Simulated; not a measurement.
## Run report: GeSi, single-point calculation

The run: single-point calculation of GeSi (Cm, 4 atoms in the cell). Method and program: DFT r2SCAN, scalar-relativistic, plane waves, PAW, no spin polarisation.

The structure derives from a Materials Project entry. Figures and captions count atoms from 1; the log counts them from 0 in places.

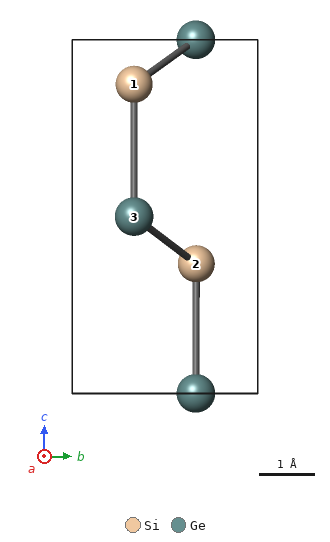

The structure (ball-and-stick view of the cell of the calculation, along the a axis; atoms are numbered from 1 in the order of the input). Near neighbours in the crystal (not all of them lie inside the picture): Si has 4 Ge at 2.36 to 2.42 Å; Ge has 4 Si at 2.36 to 2.42 Å.

**Input**
```yaml
crystal:
  lattice:
    - [3.9044512986, 0.0, 0.0]
    - [-1.9522256493, 3.3813540124, 0.0]
    - [0.0, 0.0, 6.450783]
  atoms:
    - { symbol: Si, position: [0.66666667, 0.33333333, 0.874607] }
    - { symbol: Si, position: [0.3345394019, 0.6688443081, 0.3669408427] }
    - { symbol: Ge, position: [0.66666667, 0.33333333, 0.500392] }
    - { symbol: Ge, position: [0.33333333, 0.66666667, 0.000392] }
basis:
  ecutwfc: 500
  fft_grid_basis: typed
kpoints:
  mp_grid: { grid: [12, 12, 6] }
hamiltonian:
  xc: r2scan
scf:
  occupations: { method: gaussian, width: 0.05 }
output:
  forces: true
  stress: true
  eigenvalues: true
  bader: true
  write_density: true
  volumetric_format: npy
```

Machine: 2 threads of Intel Xeon @ 2.50GHz (Skylake/Cascade Lake), 32 GiB of memory available, shared host.

Launched with:
```bash
dft run input.yaml --threads 2 --pin off --max-ram 4096MiB --backend cpu --events-out ev --progress --plain --runs-dir out
```

**Output**
```
Engine: dft, x86_64-unknown-linux-gnu
Pseudopotentials: kind: paw
Pseudopotential: Si, paw, valence charge 4, recommended cutoff 500 eV (meta_gga), Si.paw
Pseudopotential: Ge, paw, valence charge 14, recommended cutoff 500 eV (meta_gga), Ge.paw
Functional definition: r2SCAN
  parameter k0 = 0.174
  parameter k1 = 0.065
  parameter a1 = 4.9479
  exchange = r2scan_x(k0 = k0, k1 = k1, a1 = a1)
  correlation = r2scan_c
Crystal: 4 atoms, lattice volume = 85.165 Å³
Basis set: ecut = 500 eV, 2153 PW (Γ), exchange–correlation on 120×120×192 points (64 copies of the dense FFT grid, shifted against one another)
Bands: 22, of which v1, the nominal top of the filled ones, is band 18 counted from 1 (17 counted from 0)
Symmetry: 1 space group operations
Space group: P1 (ITA 1), of the structure as read, at distance tolerance 4.4e-5 Å
k-points: 436 of 864 (time reversal used)
Non-local potential: Si, projectors of the file, l = 0: 2, l = 1: 2, l = 2: 2
Non-local potential: Ge, projectors of the file, l = 0: 2, l = 1: 2, l = 2: 3, l = 3: 1
PAW form: soft (Blöchl's): semilocal exchange-correlation on the pseudo side does not see the compensation charge
PAW frozen core: Si, regenerated for the run's functional (the file was generated under x = pbe(κ = 0.804, μ = 0.2195149727645171), c = pbe(β = 0.06672455060314922))
PAW frozen core: Ge, regenerated for the run's functional (the file was generated under x = pbe(κ = 0.804, μ = 0.2195149727645171), c = pbe(β = 0.06672455060314922))
PAW one-centre angular grid: Si, 302 points (default); XC on 160 Gauss nodes
PAW one-centre angular grid: Ge, 590 points (default); XC on 160 Gauss nodes
Initial density: superposition of atomic densities (neutral atoms: chi_scale 0, normalization atom), corrected by the library's trained network
Initial wavefunctions: pseudopotential atomic-orbital guess
Functional: x = r2scan, c = r2scan; τ floored in thin density (d = 2e-4 eV/Å³)
SCF iter   1: F=—  HF=-9883.798572 eV  |F-HF|=—  |Δ(HF+E_count)|=         —  Δρ=5.65e-3  dr2=2.62e-2  dr2_τ=1.58e-2  ethr=1.77e-3  ⟨swp⟩=6.2  Hψ=46563  notcnv=0
preconditioner: auto → Resta (q_TF=auto, 2.364 Å⁻¹)  ε∞=4.5  [insulator: Δε(μ)=0.558 eV  Ē_g=8.607 eV  σ=0.050 eV  W_gap=1.00  n_scr=22 (ndim 8)  ℏωp=16.1 eV  f_vac=0.012  D(μ)=0.00/eV (n_scr^D=0)  ε∞_Penn≈4.5]
SCF iter   2: F=—  HF=-9883.817797 eV  |F-HF|=—  |Δ(HF+E_count)|=   1.92e-2  Δρ=2.18e-3  dr2=3.80e-3  dr2_τ=4.39e-5  ethr=7.26e-5  ⟨swp⟩=2.0  Hψ=22672  notcnv=0
SCF iter   3: F=—  HF=-9883.817052 eV  |F-HF|=—  |Δ(HF+E_count)|=   7.45e-4  Δρ=1.36e-3  dr2=1.27e-3  dr2_τ=1.01e-5  ethr=1.06e-5  ⟨swp⟩=2.0  Hψ=13875  notcnv=0
SCF iter   4: F=—  HF=-9883.816886 eV  |F-HF|=—  |Δ(HF+E_count)|=   1.66e-4  Δρ=2.06e-4  dr2=2.53e-5  dr2_τ=1.87e-7  ethr=3.52e-6  ⟨swp⟩=2.0  Hψ=12757  notcnv=0
SCF iter   5: F=—  HF=-9883.816889 eV  |F-HF|=—  |Δ(HF+E_count)|=   2.23e-6  Δρ=4.22e-5  dr2=1.43e-6  dr2_τ=1.41e-8  ethr=7.04e-8  ⟨swp⟩=2.0  Hψ=17128  notcnv=0
SCF iter   6: F=—  HF=-9883.816888 eV  |F-HF|=—  |Δ(HF+E_count)|=   1.18e-7  Δρ=1.09e-5  dr2=1.01e-7  dr2_τ=1.04e-9  ethr=2.78e-10  ⟨swp⟩=3.9  Hψ=48685  notcnv=0
SCF iter   7: F=-9883.816888 eV  HF=-9883.816888 eV  |F-HF|=3.23e-8  |Δ(HF+E_count)|=   2.74e-8  Δρ=5.44e-6  dr2=2.31e-8  dr2_τ=2.35e-10  ethr=2.78e-10  ⟨swp⟩=4.6  Hψ=38397  notcnv=0
SCF 1 converged in 7 iterations: F = -9883.816888 eV  dr2 = 2.31e-8
  greatest PAW one-centre occupation: 0.998 electrons in one spin orbital (limit 2), on the Ge atom at site 2 (counted from 0), in its partial waves of l = 2
SCF converged after 7 iterations
Free energy (F): -9883.816888 eV
Harris-Foulkes:  -9883.816888 eV  (|F-HF|=3.23e-8)
Internal energy: -9883.816888 eV  (E = F + TS)
E sigma→0 (E₀):  -9883.816888 eV
Fermi energy:    7.946497 eV
--- Per-component energies (eV) ---
  E_band       = -322.734302
  E_kinetic    = 303.098469
  E_local      = -5304.863996  (includes V_loc(G=0)·N_el)
  E_nonlocal   = 890.632989
  E_hartree    = 2335.227845
  E_xc         = -241.402283
  E_vxc        = -235.570734  (∫ρ·V_xc dr)
  E_paw        = -5108.012022  (= ΣΔE_a)
  E_vpaw       = -657.992470  (= ΣTr[D̂ρ^β])
  E_aug_tail   = 0.000038  (compensation charges beyond the density's cutoff)
  E_vtau       = 11.514308  (kinetic-family band-sum trace: ∫τ·v_τ [+ j·A + Jᵃ·Aᵃ] dr)
  E_ewald      = -2756.173531
  E_core_change = -2.324397  (= ΣΔE_core)
  E_smearing   = -0.000000  (= −TS)
  E_closure    = -0.000000  (closes the sum)
  Σ components = -9883.816888   (vs F -9883.816888, Δ=0.00e0)
--- Forces (eV/Å), atoms counted from 1 ---
  atom   1  Si    -0.00006035    -0.00095968    -0.09742411
  atom   2  Si    -0.00524059    -0.08619101     0.73308098
  atom   3  Ge     0.00499998     0.08229291    -0.27515844
  atom   4  Ge     0.00030087     0.00485700    -0.36051048
  max |Σ_I F_I| component: 1.21e-5 eV/Å
--- Stress (GPa, compression-positive) ---
       -0.545941      -0.005642       0.005200
       -0.005642      -0.361857       0.086161
        0.005200       0.086161       1.046813
  P = ⅓ Tr σ = 0.0463 GPa (0.463 kbar)
--- Band table (eV; the first three rows and the last of 436) ---
  k-point 0: bands = ["-17.6255", "-17.6162", "-17.6161", "-17.5859", "-17.5858", "-17.5235", "-17.5175", "-17.5168", "-17.4887", "-17.4886", "-5.6158", "-3.3025", "-0.2894", "5.9177", "5.9390", "7.1102", "7.6365", "7.6689", "8.4063", "9.5232", "9.7581", "9.7829"]
  k-point 1: bands = ["-17.6255", "-17.6162", "-17.6161", "-17.5859", "-17.5858", "-17.5234", "-17.5175", "-17.5168", "-17.4887", "-17.4886", "-5.5248", "-3.6173", "0.2063", "5.9941", "6.0151", "6.0759", "7.4438", "7.4751", "8.4969", "9.9456", "9.9694", "10.2815"]
  k-point 2: bands = ["-17.6255", "-17.6162", "-17.6161", "-17.5859", "-17.5858", "-17.5234", "-17.5175", "-17.5168", "-17.4887", "-17.4886", "-5.2565", "-4.2207", "1.3489", "4.4248", "6.2157", "6.2343", "7.0304", "7.0622", "8.7661", "9.7834", "10.3744", "10.3976"]
  k-point 435: bands = ["-17.6237", "-17.6157", "-17.6099", "-17.5884", "-17.5821", "-17.5231", "-17.5146", "-17.5118", "-17.4909", "-17.4846", "-2.8732", "-2.6772", "-0.3483", "-0.1858", "4.7589", "4.8686", "4.8743", "5.0759", "8.4398", "8.5245", "9.6642", "9.8105"]
--- Bader charges: 4 sites ---
  site symbol  charge [e]  shift [e]
     0     Si      0.3570     0.0009
     1     Si      0.3451     0.0009
     2     Ge     -0.3329     0.0017
     3     Ge     -0.3691     0.0002
  estimated error of the sums over rays = 5.7e-4 e
```

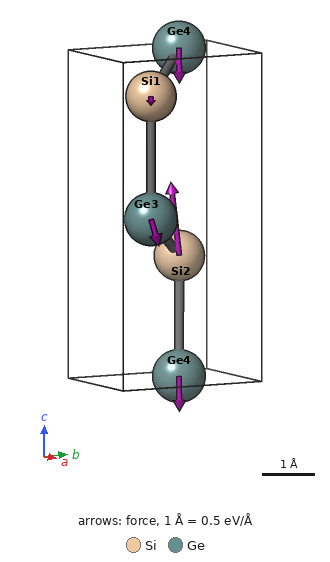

Forces on the atoms as pink arrows (ball-and-stick view of the cell of the calculation, seen at an oblique angle; atoms are numbered from 1 in the order of the input). The largest act on Si2 (0.74 eV/Å); Ge4 (0.36 eV/Å); Ge3 (0.29 eV/Å). The geometry is not a stationary point of this energy.

**Key numbers**

| quantity | value |
| --- | --- |
| outcome | converged |
| space group (tolerance 0.01 Å) | Cm (8) |
| electrons treated | 36 |
| free energy | −9883.8169 eV |
| Fermi energy | 7.946 eV |
| gap on the k-point mesh | 0.56 eV |
| pressure | 0.05 GPa |
| largest force (length of the vector) | 0.738 eV/Å |
| wall time | 1.9 min (CPU time 3.8 min) |
| peak memory | 1.2 GiB |
